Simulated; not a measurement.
# Geometry relaxation of Ca$_{2}$Ta$_{2}$O$_{7}$ (part 1 of 3)

- system: Ca$_{2}$Ta$_{2}$O$_{7}$ (Fd-3m, 22 atoms in the cell)
- method: DFT, PBE, plane-wave PAW, default files, scalar-relativistic, no spin polarisation

The structure derives from an entry of the Crystallography Open Database. It belongs to a series of runs on one base structure; here: ions relaxed at fixed cell.

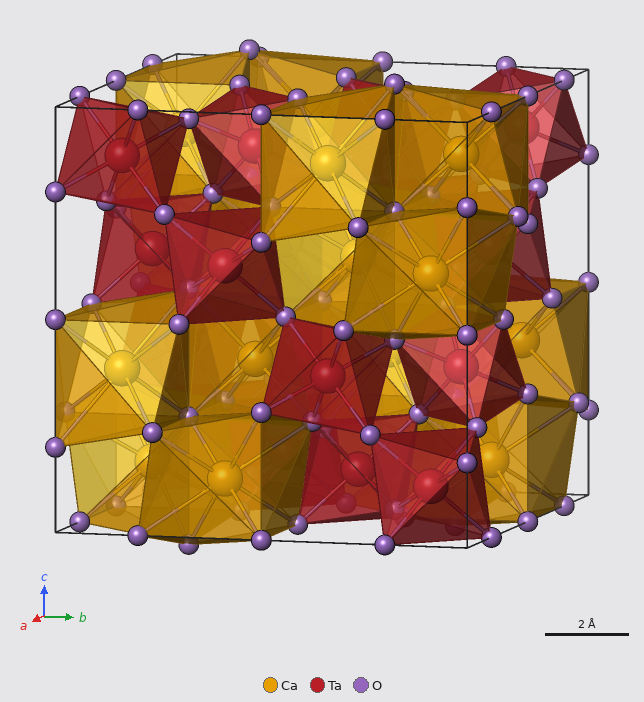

**Figure 1.** The input geometry (polyhedral view of the cell 4 times as large as that of the calculation, set on its symmetry axes, seen slightly off an axis; polyhedra are completed across the faces of the cell).

**Results in brief**

```tsv
quantity	value
outcome	converged
space group (tolerance 0.01 Å)	Fd-3m (227)
electrons treated	176
free energy	−54972.5467 eV
Fermi energy	10.749 eV
gap on the k-point mesh	2.38 eV
pressure	6.87 GPa
final volume	278.79 Å³
field gradient V_zz (10²¹ V/m²)	Ca −9.02, Ca −9.02, Ca −9.02, Ca −9.02, Ta 10.54, Ta 10.54, Ta 10.54, Ta 10.54 (the first 8 of 22 sites)
largest force (length of the vector) at the end	0.001 eV/Å
final cell	a = 7.333 Å, b = 7.333 Å, c = 7.333 Å, α = 60.00°, β = 60.00°, γ = 60.00°
hardware	4 threads of Arm Neoverse N1, 54 GiB of memory available, shared host
wall time	32 s (CPU time 1.9 min)
peak memory	1.1 GiB
```

**Remarks**

Warnings of the run: the field gradients leave out spin–orbit coupling; the SCF threshold is looser than advised for the printed stress. Spin–orbit coupling is left out, which matters for Ta. The cell is under a pressure of 6.9 GPa at this level, so it is not at its equilibrium volume.

**Input**
```yaml
crystal:
  lattice:
    - [0.0, 5.185, 5.185]
    - [5.185, 0.0, 5.185]
    - [5.185, 5.185, 0.0]
  atoms:
    - { symbol: Ca, position: [0.625, 0.625, 0.625] }
    - { symbol: Ca, position: [0.125, 0.625, 0.625] }
    - { symbol: Ca, position: [0.625, 0.625, 0.125] }
    - { symbol: Ca, position: [0.625, 0.125, 0.625] }
    - { symbol: Ta, position: [0.125, 0.125, 0.125] }
    - { symbol: Ta, position: [0.625, 0.125, 0.125] }
    - { symbol: Ta, position: [0.125, 0.125, 0.625] }
    - { symbol: Ta, position: [0.125, 0.625, 0.125] }
    - { symbol: O, position: [0.5, 0.5, 0.5] }
    - { symbol: O, position: [0.75, 0.75, 0.75] }
    - { symbol: O, position: [0.8, 0.2, 0.2] }
    - { symbol: O, position: [0.45, 0.05, 0.45] }
    - { symbol: O, position: [0.2, 0.8, 0.8] }
    - { symbol: O, position: [0.05, 0.45, 0.05] }
    - { symbol: O, position: [0.2, 0.8, 0.2] }
    - { symbol: O, position: [0.45, 0.45, 0.05] }
    - { symbol: O, position: [0.8, 0.2, 0.8] }
    - { symbol: O, position: [0.05, 0.05, 0.45] }
    - { symbol: O, position: [0.45, 0.05, 0.05] }
    - { symbol: O, position: [0.2, 0.2, 0.8] }
    - { symbol: O, position: [0.05, 0.45, 0.45] }
    - { symbol: O, position: [0.8, 0.8, 0.2] }
kpoints:
  mp_grid: { grid: [4, 4, 4] }
scf:
  occupations: { method: fermi_dirac, width: 0.01 }
hamiltonian:
  xc: pbe
  pseudopotentials: { kind: paw }
output:
  forces: true
  stress: true
  populations: true
  efg:
    quadrupole_moments_barn: { Ca: -0.0408, Ta: 3.17, O: -0.02558 }
    contact_densities: true
relax:
  f_tol: 0.02
  max_steps: 60
```

Launch command:
```bash
dft run input.yaml --threads 4 --pin off --max-ram 8192MiB --backend cpu --events-out ev --progress --plain --runs-dir out
```

**What the program printed**
```
Warning: output.stress: scf.convergence.dr2_threshold = 1e-7 eV (the SCF's general default) is looser than the 2.2e-9 eV advised for a printed stress (1e-10 eV for each atom of the cell: 22). What an SCF threshold leaves in a stress goes as its square root, and in the free energy as the threshold itself, and one threshold admits the most on a small cell: of the crystals measured, under no hybrid functional and no lock of the moments, on runs that ended without the residual-converged pass, on stresses that held no estimate of that error, the worst erred by over 100 MPa in a component at 1e-7 eV an atom and by under 5 at 1e-10. Every solve of this run answers to scf.convergence.dr2_threshold, and the tensor of one is reported: a single SCF on the reported geometry and on this run's grids (its basis.xc_grid and basis.ecutrho_ratio typed), with scf.convergence.dr2_threshold at 2.2e-9 eV or tighter, prints it and tightens no other solve. Else set scf.convergence.dr2_threshold to 2.2e-9 eV or tighter. The threshold is an SCF's pass mark: one that does not reach it within its budget of iterations ends unconverged, or closes short of it on a stop that the run arms, and scf.convergence.dr2_threshold's page says what that costs each kind of run
Ta: output.efg is read without spin–orbit coupling, which moves field gradients at and beside such atoms by some per cent and up to a factor of two; PAW files take it under magnetization.noncollinear and magnetization.spin_orbit
Engine: dft, aarch64-unknown-linux-gnu
Pseudopotentials: kind: paw
Pseudopotential: Ca, paw, valence charge 10, recommended cutoff 420 eV (normal), Ca.paw
Pseudopotential: Ta, paw, valence charge 13, recommended cutoff 420 eV (normal), Ta.paw
Pseudopotential: O, paw, valence charge 6, recommended cutoff 420 eV (normal), O.paw
Functional definition: PBE
  parameter kappa = 0.804
  parameter beta = 0.06672455060314922
  exchange = pbe_x(kappa = kappa, mu = beta*pi^2/3)
  correlation = pbe_c(beta = beta)
Crystal: 22 atoms, lattice volume = 278.789 Å³
Basis set: ecut = 420 eV, 5577 PW (Γ), exchange–correlation on 100×100×100 points (8 copies of the dense FFT grid, shifted against one another)
Bands: 110, of which v1, the nominal top of the filled ones, is band 88 counted from 1 (87 counted from 0)
Symmetry: 48 space group operations
Space group: Fd-3m (ITA 227), of the structure as read, at distance tolerance 6.5e-5 Å
k-points: 8 of 64
Non-local potential: Ca, projectors of the file, l = 0: 3, l = 1: 2, l = 2: 2
Non-local potential: Ta, projectors of the file, l = 0: 3, l = 1: 2, l = 2: 2, l = 3: 1
Non-local potential: O, projectors of the file, l = 0: 2, l = 1: 2, l = 2: 1
PAW form: soft (Blöchl's): semilocal exchange-correlation on the pseudo side does not see the compensation charge
PAW one-centre angular grid: Ca, 110 points (default); XC on 64 Gauss nodes
PAW one-centre angular grid: Ta, 590 points (default); XC on 64 Gauss nodes
PAW one-centre angular grid: O, 110 points (default); XC on 64 Gauss nodes
Initial density: superposition of atomic densities (neutral atoms: chi_scale 0, normalization atom), corrected by the library's trained network
Initial wavefunctions: pseudopotential atomic-orbital guess
Functional: x = pbe(κ = 0.804, μ = 0.2195149727645171), c = pbe(β = 0.06672455060314922)
SCF iter   1: F=—  HF=-54972.280854 eV  |F-HF|=—  |Δ(HF+E_count)|=         —  Δρ=3.70e-3  dr2=9.17e-2  ethr=1.77e-3  ⟨swp⟩=7.4  Hψ=3960  notcnv=0  defer=39
preconditioner: auto → Resta (q_TF=auto, 2.527 Å⁻¹)  ε∞=4.5  [insulator: Δε(μ)=2.364 eV  Ē_g=13.889 eV  σ=0.010 eV  W_gap=1.00  n_scr=64 (ndim 8)  ℏωp=25.9 eV  f_vac=0.031  D(μ)=0.00/eV (n_scr^D=0)  ε∞_Penn≈4.5]
SCF iter   2: F=—  HF=-54972.260818 eV  |F-HF|=—  |Δ(HF+E_count)|=   2.00e-2  Δρ=2.10e-3  dr2=2.05e-2  ethr=5.21e-5  ⟨swp⟩=2.0  Hψ=1435  notcnv=0  defer=97
SCF iter   3: F=—  HF=-54972.256448 eV  |F-HF|=—  |Δ(HF+E_count)|=   4.37e-3  Δρ=8.35e-4  dr2=8.01e-3  ethr=1.16e-5  ⟨swp⟩=2.0  Hψ=1202  notcnv=0  defer=103
SCF iter   4: F=—  HF=-54972.253652 eV  |F-HF|=—  |Δ(HF+E_count)|=   2.80e-3  Δρ=3.76e-4  dr2=4.10e-4  ethr=4.55e-6  ⟨swp⟩=2.0  Hψ=1173  notcnv=0  defer=103
SCF iter   5: F=—  HF=-54972.253687 eV  |F-HF|=—  |Δ(HF+E_count)|=   3.50e-5  Δρ=1.04e-4  dr2=2.04e-5  ethr=2.33e-7  ⟨swp⟩=2.0  Hψ=1307  notcnv=0  defer=103
SCF iter   6: F=—  HF=-54972.253695 eV  |F-HF|=—  |Δ(HF+E_count)|=   7.93e-6  Δρ=7.12e-5  dr2=1.27e-5  ethr=5.68e-9  ⟨swp⟩=5.0  Hψ=2804  notcnv=0
SCF iter   7: F=-54972.253693 eV  HF=-54972.253694 eV  |F-HF|=9.25e-7  |Δ(HF+E_count)|=   5.50e-7  Δρ=2.81e-5  dr2=1.97e-6  ethr=5.68e-9  ⟨swp⟩=4.0  Hψ=2294  notcnv=0
SCF 1 converged in 7 iterations: F = -54972.253693 eV  dr2 = 1.97e-6
  greatest PAW one-centre occupation: 0.999 electrons in one spin orbital (limit 2), on the Ta atom at site 4 (counted from 0), in its partial waves of l = 0
relax step   1: F+E_penalty+E_count = -54972.25369336 eV  Δ(F+E_penalty+E_count) = +0.000e0 eV  max|allowed force component| = 8.543e-1 eV/Å  Δτ_max = 0.0000 Å  (7 SCF iters, dr2 threshold 1.00e-5 eV, accepted)
Initial density: handed on by an earlier stage of this run
Initial wavefunctions: those handed on with the density
iter 1 solved again at ethr=3.68e-5 eV; its pass at ethr=3.10e-3 eV (dr2=6.48e-2 eV) is discarded
SCF iter   1: F=—  HF=-54972.554991 eV  |F-HF|=—  |Δ(HF+E_count)|=         —  Δρ=4.86e-3  dr2=6.80e-2  ethr=3.68e-5  ⟨swp⟩=2.1  Hψ=2967  notcnv=0  defer=112
preconditioner: auto → Resta (q_TF=auto, 2.527 Å⁻¹)  ε∞=4.4  [insulator: Δε(μ)=2.310 eV  Ē_g=14.050 eV  σ=0.010 eV  W_gap=1.00  n_scr=64 (ndim 8)  ℏωp=25.9 eV  f_vac=0.029  D(μ)=0.00/eV (n_scr^D=0)  ε∞_Penn≈4.4]
SCF iter   2: F=—  HF=-54972.541310 eV  |F-HF|=—  |Δ(HF+E_count)|=   1.37e-2  Δρ=2.24e-3  dr2=1.79e-2  ethr=3.68e-5  ⟨swp⟩=2.5  Hψ=1134  notcnv=0  defer=112
SCF iter   3: F=—  HF=-54972.538026 eV  |F-HF|=—  |Δ(HF+E_count)|=   3.28e-3  Δρ=9.49e-4  dr2=2.31e-3  ethr=1.02e-5  ⟨swp⟩=3.0  Hψ=1232  notcnv=0  defer=112
SCF iter   4: F=—  HF=-54972.537503 eV  |F-HF|=—  |Δ(HF+E_count)|=   5.24e-4  Δρ=2.45e-4  dr2=1.20e-4  ethr=1.31e-6  ⟨swp⟩=2.0  Hψ=1278  notcnv=0  defer=112
SCF iter   5: F=-54972.537491 eV  HF=-54972.537494 eV  |F-HF|=2.89e-6  |Δ(HF+E_count)|=   9.01e-6  Δρ=3.83e-5  dr2=7.41e-6  ethr=2.59e-8  ⟨swp⟩=2.9  Hψ=2929  notcnv=0
SCF 2 converged in 5 iterations: F = -54972.537491 eV  dr2 = 7.41e-6
  greatest PAW one-centre occupation: 0.999 electrons in one spin orbital (limit 2), on the Ta atom at site 7 (counted from 0), in its partial waves of l = 0
relax step   2: F+E_penalty+E_count = -54972.53749086 eV  Δ(F+E_penalty+E_count) = -2.838e-1 eV  max|allowed force component| = 1.531e-1 eV/Å  Δτ_max = 0.0668 Å  (5 SCF iters, dr2 threshold 4.56e-5 eV, accepted)
SCF iter   1: F=—  HF=-54972.547245 eV  |F-HF|=—  |Δ(HF+E_count)|=         —  Δρ=6.98e-4  dr2=1.50e-3  ethr=8.77e-6  ⟨swp⟩=5.6  Hψ=1758  notcnv=0  defer=108
preconditioner: auto → Resta (q_TF=auto, 2.527 Å⁻¹)  ε∞=4.4  [insulator: Δε(μ)=2.405 eV  Ē_g=14.030 eV  σ=0.010 eV  W_gap=1.00  n_scr=64 (ndim 8)  ℏωp=25.9 eV  f_vac=0.029  D(μ)=0.00/eV (n_scr^D=0)  ε∞_Penn≈4.4]
SCF iter   2: F=—  HF=-54972.546972 eV  |F-HF|=—  |Δ(HF+E_count)|=   2.74e-4  Δρ=3.37e-4  dr2=3.85e-4  ethr=8.52e-7  ⟨swp⟩=2.5  Hψ=1223  notcnv=0  defer=108
SCF iter   3: F=—  HF=-54972.546693 eV  |F-HF|=—  |Δ(HF+E_count)|=   2.79e-4  Δρ=9.76e-5  dr2=2.45e-5  ethr=2.19e-7  ⟨swp⟩=2.0  Hψ=1060  notcnv=0  defer=108
SCF iter   4: F=—  HF=-54972.546688 eV  |F-HF|=—  |Δ(HF+E_count)|=   4.68e-6  Δρ=3.44e-5  dr2=1.82e-6  ethr=1.39e-8  ⟨swp⟩=2.0  Hψ=1223  notcnv=0  defer=108
SCF iter   5: F=-54972.546688 eV  HF=-54972.546688 eV  |F-HF|=1.33e-7  |Δ(HF+E_count)|=   2.87e-9  Δρ=7.60e-6  dr2=2.05e-7  ethr=8.32e-10  ⟨swp⟩=4.0  Hψ=2647  notcnv=0
SCF 3 converged in 5 iterations: F = -54972.546688 eV  dr2 = 2.05e-7
relax step   3: F+E_penalty+E_count = -54972.54668774 eV  Δ(F+E_penalty+E_count) = -9.197e-3 eV  max|allowed force component| = 9.422e-4 eV/Å  Δτ_max = 0.0101 Å  (5 SCF iters, dr2 threshold 1.47e-6 eV, accepted)
iter 1 solved again at ethr=1.17e-10 eV; its pass at ethr=3.10e-3 eV (dr2=2.07e-7 eV) is discarded
SCF iter   1: F=—  HF=-54972.546687 eV  |F-HF|=—  |Δ(HF+E_count)|=         —  Δρ=7.60e-6  dr2=2.06e-7  ethr=1.17e-10  ⟨swp⟩=1.0  Hψ=2131  notcnv=0  defer=108
preconditioner: auto → Resta (q_TF=auto, 2.527 Å⁻¹)  ε∞=4.4  [insulator: Δε(μ)=2.384 eV  Ē_g=14.028 eV  σ=0.010 eV  W_gap=1.00  n_scr=64 (ndim 8)  ℏωp=25.9 eV  f_vac=0.029  D(μ)=0.00/eV (n_scr^D=0)  ε∞_Penn≈4.4]
SCF iter   2: F=-54972.546688 eV  HF=-54972.546688 eV  |F-HF|=2.68e-8  |Δ(HF+E_count)|=   5.83e-7  Δρ=4.03e-6  dr2=6.35e-8  ethr=5.68e-11  ⟨swp⟩=2.6  Hψ=2590  notcnv=0
SCF 4 converged in 2 iterations: F = -54972.546688 eV  dr2 = 6.35e-8
  greatest PAW one-centre occupation: 0.999 electrons in one spin orbital (limit 2), on the Ta atom at site 5 (counted from 0), in its partial waves of l = 0
relax step   4: F+E_penalty+E_count = -54972.54668783 eV  Δ(F+E_penalty+E_count) = -8.641e-8 eV  max|allowed force component| = 9.587e-4 eV/Å  Δτ_max = 0.0000 Å  (2 SCF iters, accepted)
```

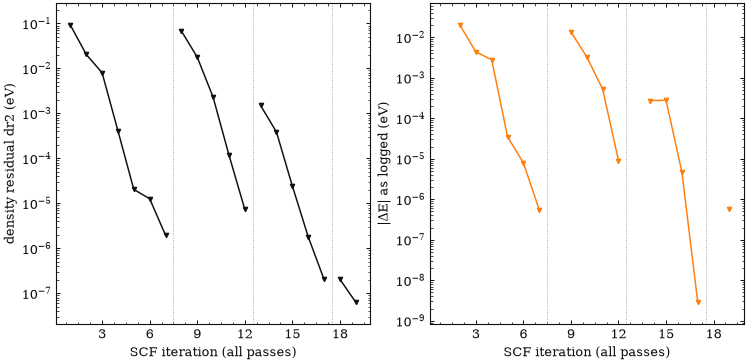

**Figure 2.** Convergence of the self-consistent field: density residual dr2 and size of the energy change against the SCF iteration. The dotted lines part the SCF passes of the relaxation: geometry steps, rejected trials and re-solves on a re-selected basis. The passes take 7, 5, 5 and 2 iterations.

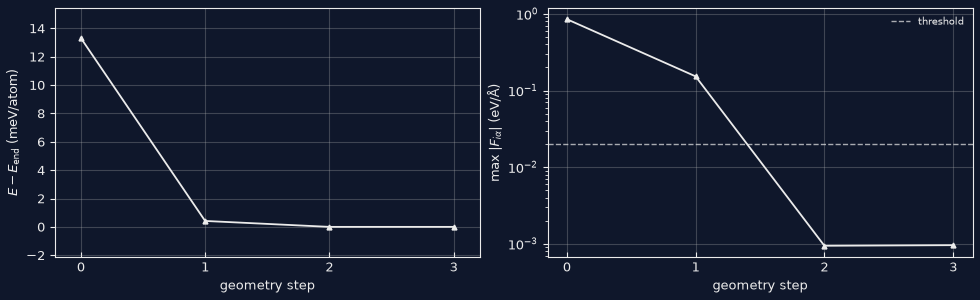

**Figure 3.** Progress of the relaxation, step by step (the first geometry is step 0 here and step 1 in the log).

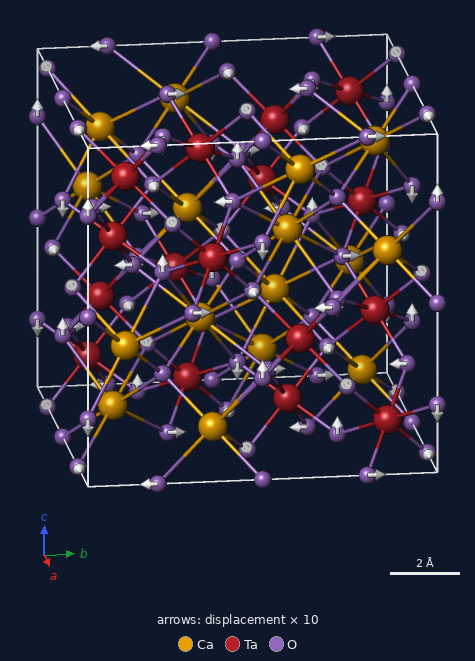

**Figure 4.** The starting structure with the displacements as white arrows, magnified 10 times (ball-and-stick view of the cell 4 times as large as that of the calculation, set on its symmetry axes, seen at an oblique angle). The energy falls by 13.3 meV per atom in 3 geometry steps. The largest force component goes from 0.85 to 0.00096 eV/Å. The largest moves, 0.057 Å, are those of 12 atoms (O11, O12, O13, O14 and others). Ta and Ca stay in place. The cell stays as it was. Distances before and after: Ca1–O12 2.580 → 2.620 Å, Ta5–O11 1.991 → 1.970 Å. Among the angles that change: Ta5–O20–Ta7 134.0° → 137.1°, O13–Ta8–O14 85.1° → 87.2°, O13–Ta8–O15 94.9° → 92.8°. The space group stays Fd-3m (No. 227). (Atoms are counted from 1 in the order of the input.)

```
NSCF: frozen V_eff on 8 k-points
the band table was solved once a step of the walk had ended and its energy, with any forces and stress, was formed, with the checks that follow a solve (4276 applications of the Hamiltonian). They found nothing against the state; the energy, forces and stress were not computed again (output.eigenvalues in the input reference)
SCF converged after 2 iterations
Free energy (F): -54972.546688 eV
Harris-Foulkes:  -54972.546688 eV  (|F-HF|=2.68e-8)
Internal energy: -54972.546688 eV  (E = F + TS)
E sigma→0 (E₀):  -54972.546688 eV
Fermi energy:    10.749003 eV
--- Per-component energies (eV) ---
  E_band       = -1264.527139
  E_kinetic    = 5039.496955
  E_local      = -10891.032574  (includes V_loc(G=0)·N_el)
  E_nonlocal   = 983.074623
  E_hartree    = 3823.063528
  E_xc         = -2463.429956
  E_vxc        = -2828.765806  (∫ρ·V_xc dr)
  E_paw        = -39236.354197  (= ΣΔE_a)
  E_vpaw       = -1213.471621  (= ΣTr[D̂ρ^β])
  E_aug_tail   = 0.034309  (compensation charges beyond the density's cutoff)
  E_ewald      = -12227.399376
  E_smearing   = -0.000000  (= −TS)
  E_closure    = -0.000000  (closes the sum)
  Σ components = -54972.546688   (vs F -54972.546688, Δ=0.00e0)
--- Forces (eV/Å), atoms counted from 1 ---
  atom   1  Ca     0.00000000    -0.00000000    -0.00000000
  atom   2  Ca     0.00000000    -0.00000000     0.00000000
  atom   3  Ca     0.00000000     0.00000000    -0.00000000
  atom   4  Ca     0.00000000     0.00000000     0.00000000
  atom   5  Ta     0.00000000    -0.00000000    -0.00000000
  atom   6  Ta     0.00000000    -0.00000000    -0.00000000
  atom   7  Ta     0.00000000    -0.00000000    -0.00000000
  atom   8  Ta     0.00000000    -0.00000000     0.00000000
  atom   9  O     -0.00000000     0.00000000    -0.00000000
  atom  10  O      0.00000000     0.00000000    -0.00000000
  atom  11  O     -0.00095872     0.00000000    -0.00000000
  atom  12  O     -0.00000000    -0.00095872    -0.00000000
  atom  13  O      0.00095872    -0.00000000    -0.00000000
  atom  14  O      0.00000000     0.00095872    -0.00000000
  atom  15  O     -0.00000000    -0.00095872     0.00000000
  atom  16  O     -0.00000000    -0.00000000    -0.00095872
  atom  17  O      0.00000000     0.00095872     0.00000000
  atom  18  O     -0.00000000     0.00000000     0.00095872
  atom  19  O      0.00095872    -0.00000000     0.00000000
  atom  20  O      0.00000000     0.00000000    -0.00095872
  atom  21  O     -0.00095872     0.00000000     0.00000000
  atom  22  O     -0.00000000    -0.00000000     0.00095872
  max |Σ_I F_I| component: 8.57e-18 eV/Å
--- Stress (GPa, compression-positive) ---
        6.868886      -0.000000       0.000000
        0.000000       6.868886      -0.000000
       -0.000000       0.000000       6.868886
  P = ⅓ Tr σ = 6.8689 GPa (68.689 kbar)
```
